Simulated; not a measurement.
**SiN (doublet): one geometry, many settings at distance Si1–N2 = 1.889 Å**

What do other methods and options give for SiN (doublet) at this geometry, and how long do they take?

Program: an electronic-structure code, Gaussian basis. Level of theory: the settings change from run to run. These are calculated values, not measurements.

24 further runs of the same task are left out: 6 for a known fault of the program, 14 that didn't finish, 4 set aside as unsound or not needed.

## 1. What is computed

The geometry derives from a PBE0/def2-TZVP stationary point (not a proven minimum). One bond is set to the value named and the two fragments are kept rigid.

2 atoms, charge 0, spin multiplicity 2.

Atoms are counted from 1 here; the program's logs count them from 0.

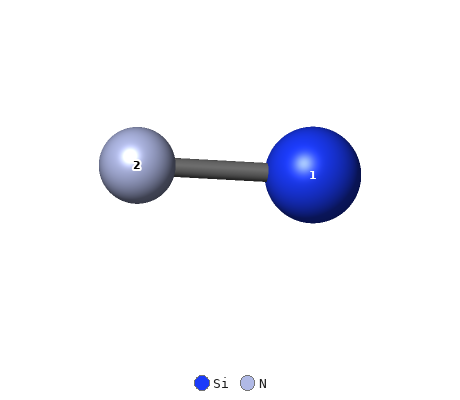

The geometry (silicon blue, nitrogen light blue); atoms are numbered from 1 in the order of the file.

## 2. NEVPT4(SD)(7,7)/6-31G

Contents of in.yaml:

```yaml
crystal:
  periodic: [false, false, false]
  atoms:
    - {symbol: Si, position_ang: [0.000000, 0.000000, 0.000000]}
    - {symbol: N, position_ang: [0.000000, 0.000000, 1.889000]}
basis:
  gaussian: {orbitals: 6-31G}
magnetization: {spin_polarized: false, initial_magnetization: 1}
correlation: {method: fic_nevpt4_sd, electrons: outside_noble_gas, active_space: {window: {electrons: 7, orbitals: 7}}}
accuracy: high
scf: {lower_state_search: full}
```

Run with:

```
$ dft run in.yaml --threads 1 --pin off --events-out ev --progress --plain --max-ram 2393MiB
```

Output:

```text
Functional definition: HF
  name "HF"
  cite "Fock, Z. Phys. 61, 126 (1930) doi:10.1007/BF01340294"
  parent pbe
  exchange = exact_x
  correlation = 0
465 factors; integrals over basis functions are off by at most 2.6e-9 eV
mean field evaluation 1: about -9330.4612 eV, gradient 4.0e1 eV
mean field evaluation 2: about -9330.5041 eV, gradient 4.0e1 eV
mean field evaluation 4: about -9336.9047 eV, gradient 2.3e0 eV
mean field evaluation 8: about -9337.1607 eV, gradient 8.0e-1 eV
mean field evaluation 16: about -9337.1705 eV, gradient 9.9e-3 eV
mean field evaluation 32: about -9337.1705 eV, gradient 3.8e-7 eV
mean field evaluation 64: about -9337.1705 eV, gradient 1.6e-5 eV
mean field evaluation 96: about -9331.5608 eV, gradient 3.1e-7 eV
mean field evaluation 128: about -9333.9186 eV, gradient 2.5e-8 eV
mean field evaluation 160: about -9337.5602 eV, gradient 3.8e0 eV
mean field evaluation 192: about -9334.0851 eV, gradient 1.2e0 eV
mean field evaluation 224: about -9338.1135 eV, gradient 1.1e0 eV
mean field evaluation 256: about -9330.4798 eV, gradient 1.1e1 eV
mean field evaluation 288: about -9338.1896 eV, gradient 6.4e-1 eV
mean field evaluation 320: about -9337.1705 eV, gradient 5.3e-7 eV
mean field evaluation 352: about -9337.5540 eV, gradient 1.1e0 eV
mean field evaluation 384: about -9335.7122 eV, gradient 3.7e-2 eV
mean field evaluation 416: about -9338.0987 eV, gradient 1.0e0 eV
mean field -9338.20776307 eV, -343.1728056281 hartree, gradient 8.8e-9 eV, S^2 0.750000; 21 other end points of the search recorded, 0 dependent functions left out
reference -9338.20776307 eV, -343.1728056281 hartree; 11, 10 occupied and 11, 12 virtual orbitals, 465 factors
state -9341.57272588 eV, -343.2964657305 hartree
state -9341.57272588 eV, -343.2964657305 hartree; corrected -9343.24408882 eV, -343.3578871859 hartree
Total energy: -9343.24408882 eV, -343.3578871859 hartree
```

It took 8 s on 1 thread of Arm Neoverse V1, shared host.

From the report: 304 determinants; active occupations 1.97, 1.94, 1.82, 0.98, 0.18, 0.06, 0.06.

## 3. MRCISD+Q(9,5)/cc-pVDZ

Contents of in.yaml:

```yaml
crystal:
  periodic: [false, false, false]
  atoms:
    - {symbol: Si, position_ang: [0.000000, 0.000000, 0.000000]}
    - {symbol: N, position_ang: [0.000000, 0.000000, 1.889000]}
basis:
  gaussian: {orbitals: cc-pVDZ}
magnetization: {spin_polarized: false, initial_magnetization: 1}
correlation: {method: fic_mrcisd_q, electrons: valence, active_space: {window: {electrons: 9, orbitals: 5}, states: [{multiplicity: 2, weights: [0.5, 1, 0.5, 0.5]}], root: 1}}
```

The command is unchanged.

Output:

```text
Functional definition: HF
  name "HF"
  cite "Fock, Z. Phys. 61, 126 (1930) doi:10.1007/BF01340294"
  parent pbe
  exchange = exact_x
  correlation = 0
576 factors; integrals over basis functions are off by at most 1.2e-7 eV
mean field evaluation 1: about -9332.0963 eV, gradient 3.9e1 eV
mean field evaluation 2: about -9332.0985 eV, gradient 3.9e1 eV
mean field evaluation 4: about -9338.2520 eV, gradient 3.1e0 eV
mean field evaluation 8: about -9338.5619 eV, gradient 2.9e-1 eV
mean field evaluation 16: about -9339.4959 eV, gradient 6.7e0 eV
mean field evaluation 32: about -9338.5633 eV, gradient 6.1e-7 eV
mean field evaluation 64: about -9338.5633 eV, gradient 1.4e-2 eV
mean field evaluation 96: about -9338.3005 eV, gradient 2.6e0 eV
mean field evaluation 128: about -9338.5610 eV, gradient 3.3e-1 eV
mean field evaluation 160: about -9332.3927 eV, gradient 6.7e-1 eV
mean field evaluation 192: about -9338.5633 eV, gradient 5.6e-6 eV
mean field -9339.71609549 eV, -343.2282358225 hartree, gradient 4.8e-7 eV, S^2 0.750000; 18 other end points of the search recorded, 0 dependent functions left out
reference -9339.71609549 eV, -343.2282358225 hartree; 11, 10 occupied and 21, 22 virtual orbitals, 576 factors
state -9339.47129563 eV, -343.2192395935 hartree
state -9339.47129563 eV, -343.2192395935 hartree
state -9338.31435188 eV, -343.1767226948 hartree
state -9331.14257346 eV, -342.9131646991 hartree
contracted CI cycle   1: correlation 0.00000000 eV, 0.0000000000 hartree, residual 2.08e1 eV
contracted CI cycle   2: correlation -5.86911451 eV, -0.2156859799 hartree, residual 4.48e0 eV
contracted CI cycle   3: correlation -6.33462048 eV, -0.2327930089 hartree, residual 2.04e0 eV
contracted CI cycle   4: correlation -6.41272191 eV, -0.2356631834 hartree, residual 6.85e-1 eV
contracted CI cycle   5: correlation -6.42603736 eV, -0.2361525174 hartree, residual 3.09e-1 eV
contracted CI cycle   6: correlation -6.42872906 eV, -0.2362514354 hartree, residual 1.25e-1 eV
contracted CI cycle   7: correlation -6.42909230 eV, -0.2362647842 hartree, residual 4.57e-2 eV
contracted CI cycle   8: correlation -6.42914020 eV, -0.2362665444 hartree, residual 1.65e-2 eV
contracted CI cycle   9: correlation -6.42914670 eV, -0.2362667835 hartree, residual 6.18e-3 eV
contracted CI cycle  10: correlation -6.42914753 eV, -0.2362668141 hartree, residual 2.63e-3 eV
contracted CI cycle  11: correlation -6.42914770 eV, -0.2362668200 hartree, residual 9.99e-4 eV
contracted CI cycle  12: correlation -6.42914772 eV, -0.2362668208 hartree, residual 3.34e-4 eV
contracted CI cycle   1: correlation 0.00000000 eV, 0.0000000000 hartree, residual 2.08e1 eV
contracted CI cycle   2: correlation -5.86911451 eV, -0.2156859800 hartree, residual 4.48e0 eV
contracted CI cycle   3: correlation -6.33462048 eV, -0.2327930089 hartree, residual 2.04e0 eV
contracted CI cycle   4: correlation -6.41272190 eV, -0.2356631833 hartree, residual 6.85e-1 eV
contracted CI cycle   5: correlation -6.42603736 eV, -0.2361525174 hartree, residual 3.09e-1 eV
contracted CI cycle   6: correlation -6.42872906 eV, -0.2362514353 hartree, residual 1.25e-1 eV
contracted CI cycle   7: correlation -6.42909230 eV, -0.2362647841 hartree, residual 4.57e-2 eV
contracted CI cycle   8: correlation -6.42914019 eV, -0.2362665443 hartree, residual 1.65e-2 eV
contracted CI cycle   9: correlation -6.42914670 eV, -0.2362667835 hartree, residual 6.18e-3 eV
contracted CI cycle  10: correlation -6.42914753 eV, -0.2362668140 hartree, residual 2.63e-3 eV
contracted CI cycle  11: correlation -6.42914769 eV, -0.2362668199 hartree, residual 9.99e-4 eV
contracted CI cycle  12: correlation -6.42914772 eV, -0.2362668207 hartree, residual 3.34e-4 eV
state -9339.47129563 eV, -343.2192395935 hartree; corrected -9346.81385617 eV, -343.4890737164 hartree
state -9339.47129563 eV, -343.2192395935 hartree; corrected -9346.81385617 eV, -343.4890737164 hartree
contracted CI cycle   1: correlation 0.00000000 eV, 0.0000000000 hartree, residual 2.14e1 eV
contracted CI cycle   2: correlation -5.95471853 eV, -0.2188318696 hartree, residual 6.53e0 eV
contracted CI cycle   3: correlation -6.83313225 eV, -0.2511129785 hartree, residual 2.24e0 eV
contracted CI cycle   4: correlation -6.94462397 eV, -0.2552102237 hartree, residual 8.38e-1 eV
contracted CI cycle   5: correlation -6.96230806 eV, -0.2558601019 hartree, residual 4.29e-1 eV
contracted CI cycle   6: correlation -6.96639167 eV, -0.2560101719 hartree, residual 1.84e-1 eV
contracted CI cycle   7: correlation -6.96726605 eV, -0.2560423047 hartree, residual 7.44e-2 eV
contracted CI cycle   8: correlation -6.96738454 eV, -0.2560466592 hartree, residual 2.42e-2 eV
contracted CI cycle   9: correlation -6.96739891 eV, -0.2560471873 hartree, residual 9.64e-3 eV
contracted CI cycle  10: correlation -6.96740117 eV, -0.2560472704 hartree, residual 3.58e-3 eV
contracted CI cycle  11: correlation -6.96740145 eV, -0.2560472806 hartree, residual 1.23e-3 eV
contracted CI cycle  12: correlation -6.96740148 eV, -0.2560472817 hartree, residual 3.76e-4 eV
state -9338.31435188 eV, -343.1767226948 hartree; corrected -9346.38132984 eV, -343.4731786669 hartree
contracted CI cycle   1: correlation 0.00000000 eV, 0.0000000000 hartree, residual 2.40e1 eV
contracted CI cycle   2: correlation -6.59264182 eV, -0.2422751181 hartree, residual 1.07e1 eV
contracted CI cycle   3: correlation -8.99781749 eV, -0.3306636937 hartree, residual 2.42e0 eV
contracted CI cycle   4: correlation -9.19285372 eV, -0.3378311431 hartree, residual 1.11e0 eV
contracted CI cycle   5: correlation -9.23655829 eV, -0.3394372564 hartree, residual 5.74e-1 eV
contracted CI cycle   6: correlation -9.24745383 eV, -0.3398376601 hartree, residual 2.45e-1 eV
contracted CI cycle   7: correlation -9.24919093 eV, -0.3399014975 hartree, residual 1.15e-1 eV
contracted CI cycle   8: correlation -9.24958835 eV, -0.3399161024 hartree, residual 5.11e-2 eV
contracted CI cycle   9: correlation -9.24966885 eV, -0.3399190606 hartree, residual 1.95e-2 eV
contracted CI cycle  10: correlation -9.24967819 eV, -0.3399194039 hartree, residual 6.83e-3 eV
contracted CI cycle  11: correlation -9.24967955 eV, -0.3399194538 hartree, residual 2.95e-3 eV
contracted CI cycle  12: correlation -9.24967982 eV, -0.3399194638 hartree, residual 1.20e-3 eV
contracted CI cycle  13: correlation -9.24967987 eV, -0.3399194657 hartree, residual 6.11e-4 eV
contracted CI cycle  14: correlation -9.24967989 eV, -0.3399194662 hartree, residual 2.84e-4 eV
contracted CI cycle  15: correlation -9.24967989 eV, -0.3399194662 hartree, residual 1.14e-4 eV
contracted CI cycle  16: correlation -9.24967989 eV, -0.3399194663 hartree, residual 4.07e-5 eV
state -9331.14257346 eV, -342.9131646991 hartree; corrected -9343.81325705 eV, -343.3788037325 hartree
an earlier search ended where averaged states of different weights were degenerate, so these states were given the mean of their weights and the orbitals were optimised with it
Total energy: -9346.81385617 eV, -343.4890737164 hartree
```

Wall time 2.1 s (1 thread of Arm Neoverse V1, shared host).

From the report: 1 determinant; active occupations (of the averaged states) 2.00, 1.80, 1.80, 1.70, 1.70.

## 4. CCSD(T) on UHF/def2-SVPD

Contents of in.yaml:

```yaml
crystal:
  periodic: [false, false, false]
  atoms:
    - {symbol: Si, position_ang: [0.000000, 0.000000, 0.000000]}
    - {symbol: N, position_ang: [0.000000, 0.000000, 1.889000]}
basis:
  gaussian: {orbitals: def2-SVPD}
magnetization: {spin_polarized: true, initial_magnetization: 1}
correlation: {method: ccsd_t, electrons: all}
```

Launched as before.

Output:

```text
Functional definition: HF
  name "HF"
  cite "Fock, Z. Phys. 61, 126 (1930) doi:10.1007/BF01340294"
  parent pbe
  exchange = exact_x
  correlation = 0
424 factors; integrals over basis functions are off by at most 6.1e-4 eV
mean field evaluation 1: about -9328.2956 eV, gradient 3.1e1 eV
mean field evaluation 2: about -9328.2963 eV, gradient 3.1e1 eV
mean field evaluation 4: about -9334.6605 eV, gradient 3.7e0 eV
mean field evaluation 8: about -9334.9109 eV, gradient 1.5e0 eV
mean field evaluation 16: about -9336.6012 eV, gradient 3.7e-4 eV
mean field evaluation 32: about -9337.1231 eV, gradient 3.0e-1 eV
mean field evaluation 64: about -9334.8515 eV, gradient 4.5e-3 eV
mean field evaluation 96: about -9336.5961 eV, gradient 1.6e-2 eV
mean field evaluation 128: about -9335.5197 eV, gradient 1.2e-6 eV
mean field evaluation 160: about -9337.1295 eV, gradient 7.6e-3 eV
mean field evaluation 192: about -9336.9875 eV, gradient 9.0e-1 eV
mean field evaluation 224: about -9337.0619 eV, gradient 1.9e0 eV
mean field evaluation 256: about -9337.1119 eV, gradient 7.9e-1 eV
mean field evaluation 288: about -9337.1281 eV, gradient 3.8e-2 eV
mean field evaluation 320: about -9335.5197 eV, gradient 4.5e-3 eV
mean field evaluation 352: about -9336.6012 eV, gradient 6.0e-4 eV
mean field evaluation 384: about -9335.5177 eV, gradient 3.4e-1 eV
mean field evaluation 416: about -9331.7803 eV, gradient 6.2e0 eV
mean field evaluation 448: about -9332.6647 eV, gradient 9.7e0 eV
mean field evaluation 480: about -9335.5197 eV, gradient 1.3e-2 eV
mean field evaluation 512: about -9337.1295 eV, gradient 5.5e-4 eV
mean field evaluation 544: about -9336.1789 eV, gradient 1.5e0 eV
mean field evaluation 576: about -9336.0257 eV, gradient 2.8e-3 eV
mean field evaluation 608: about -9334.1418 eV, gradient 2.8e0 eV
mean field evaluation 640: about -9334.6721 eV, gradient 3.2e-1 eV
mean field evaluation 672: about -9334.5989 eV, gradient 1.0e-1 eV
mean field evaluation 704: about -9331.6740 eV, gradient 7.1e0 eV
mean field evaluation 736: about -9334.1647 eV, gradient 1.1e-1 eV
mean field evaluation 768: about -9334.9261 eV, gradient 3.9e0 eV
mean field evaluation 800: about -9336.4701 eV, gradient 2.5e0 eV
mean field evaluation 832: about -9337.1288 eV, gradient 1.2e-1 eV
mean field evaluation 864: about -9334.6717 eV, gradient 2.3e-1 eV
mean field evaluation 896: about -9328.0493 eV, gradient 2.1e1 eV
mean field evaluation 928: about -9331.6707 eV, gradient 1.1e1 eV
mean field evaluation 960: about -9335.2141 eV, gradient 5.2e-1 eV
mean field evaluation 992: about -9335.6164 eV, gradient 1.0e0 eV
mean field evaluation 1024: about -9333.6890 eV, gradient 5.4e0 eV
mean field evaluation 1056: about -9334.6751 eV, gradient 7.3e-2 eV
mean field evaluation 1088: about -9332.5727 eV, gradient 9.7e0 eV
mean field evaluation 1120: about -9334.2618 eV, gradient 1.1e0 eV
mean field evaluation 1152: about -9337.1295 eV, gradient 2.6e-4 eV
mean field evaluation 1184: about -9331.6545 eV, gradient 1.1e1 eV
mean field evaluation 1216: about -9335.9720 eV, gradient 1.6e0 eV
mean field evaluation 1248: about -9334.6004 eV, gradient 8.6e-4 eV
mean field evaluation 1280: about -9334.1606 eV, gradient 1.0e0 eV
mean field evaluation 1312: about -9333.8740 eV, gradient 4.7e0 eV
mean field evaluation 1344: about -9331.3401 eV, gradient 2.5e-3 eV
mean field evaluation 1376: about -9335.9920 eV, gradient 9.2e-1 eV
mean field evaluation 1408: about -9336.1853 eV, gradient 2.7e0 eV
mean field evaluation 1440: about -9337.1280 eV, gradient 1.8e-1 eV
mean field evaluation 1472: about -9335.0540 eV, gradient 1.8e0 eV
mean field evaluation 1504: about -9336.0271 eV, gradient 1.5e0 eV
mean field evaluation 1536: about -9331.9564 eV, gradient 3.2e0 eV
mean field evaluation 1568: about -9334.2862 eV, gradient 1.4e-3 eV
mean field evaluation 1600: about -9334.6004 eV, gradient 3.4e-2 eV
mean field evaluation 1632: about -9334.2861 eV, gradient 8.0e-2 eV
mean field evaluation 1664: about -9334.8515 eV, gradient 2.2e-4 eV
mean field evaluation 1696: about -9335.5197 eV, gradient 4.4e-3 eV
mean field evaluation 1728: about -9337.1294 eV, gradient 4.5e-2 eV
mean field evaluation 1760: about -9337.1295 eV, gradient 6.2e-3 eV
mean field evaluation 1792: about -9334.2851 eV, gradient 1.3e-1 eV
mean field evaluation 1824: about -9333.3994 eV, gradient 6.7e-3 eV
mean field evaluation 1856: about -9333.7102 eV, gradient 3.3e0 eV
mean field evaluation 1888: about -9335.4334 eV, gradient 3.3e-2 eV
mean field -9337.12947016 eV, -343.1331790946 hartree, gradient 5.8e-6 eV, S^2 1.557461; 25 other end points of the search recorded, 0 dependent functions left out
determinant -9337.12947016 eV, -343.1331790946 hartree, with singles and doubles -9343.36651255 eV, -343.3623861749 hartree
determinant -9336.60122661 eV, -343.1137665024 hartree, with singles and doubles -9342.89302930 eV, -343.3449859863 hartree
determinant -9336.47071307 eV, -343.1089702181 hartree, with singles and doubles -9343.18594544 eV, -343.3557504559 hartree
determinant -9335.51968689 eV, -343.0740206507 hartree, with singles and doubles -9341.17520970 eV, -343.2818572805 hartree
determinant -9335.43467691 eV, -343.0708965915 hartree, with singles and doubles -9342.67617607 eV, -343.3370167772 hartree
determinant -9335.23873697 eV, -343.0636959317 hartree, with singles and doubles -9342.83188880 eV, -343.3427391146 hartree
determinant -9334.85154012 eV, -343.0494667098 hartree, with singles and doubles -9342.86924634 eV, -343.3441119787 hartree
determinant -9334.67526818 eV, -343.0429888355 hartree, with singles and doubles -9340.45006310 eV, -343.2552086344 hartree
determinant -9334.60037533 eV, -343.0402365741 hartree, with singles and doubles -9340.64083892 eV, -343.2622195164 hartree
determinant -9334.28617984 eV, -343.0286901029 hartree, with singles and doubles -9340.28810253 eV, -343.2492566933 hartree
determinant -9334.16507701 eV, -343.0242396558 hartree, with singles and doubles -9340.10818608 eV, -343.2426448856 hartree
determinant -9337.12947016 eV, -343.1331790946 hartree, with singles and doubles -9343.43502158 eV, -343.3649038352 hartree
determinant -9336.60122661 eV, -343.1137665024 hartree, with singles and doubles -9342.98458266 eV, -343.3483505104 hartree
determinant -9336.47071307 eV, -343.1089702181 hartree, with singles and doubles -9343.31385319 eV, -343.3604509791 hartree
determinant -9335.23873697 eV, -343.0636959317 hartree, with singles and doubles -9342.94055151 eV, -343.3467323955 hartree
determinant -9334.85154012 eV, -343.0494667098 hartree, with singles and doubles -9342.88567536 eV, -343.3447157340 hartree
determinant -9336.02565506 eV, -343.0926146379 hartree, with singles and doubles -9343.38324657 eV, -343.3630011387 hartree
determinant -9336.02565506 eV, -343.0926146379 hartree, with singles and doubles -9343.38961689 eV, -343.3632352436 hartree
reference -9337.12947016 eV, -343.1331790946 hartree; 11, 10 occupied and 33, 34 virtual orbitals, 424 factors
second order -4.93765971 eV of doubles, -0.00000000 eV of singles
cycle   1  -6.30555194 eV  change   -5.2e-7 eV  update   4.3e-6
perturbative correction -0.34421628 eV, -0.0126497148 hartree
Total energy: -9343.77923837 eV, -343.3775535692 hartree
```

Run time: 37 s. Hardware: 1 thread of Arm Neoverse V1, shared host.

From the report: ⟨S²⟩ of the determinant 1.557 (pure doublet: 0.75); correlation -6.6498 eV; T1 0.065; largest double amplitude 0.15. The determinant is far from a pure spin state, so its energy mixes those of several spin states (harmless only where they are near-degenerate, as at dissociation).

(Part 1 of 2 ends here.)
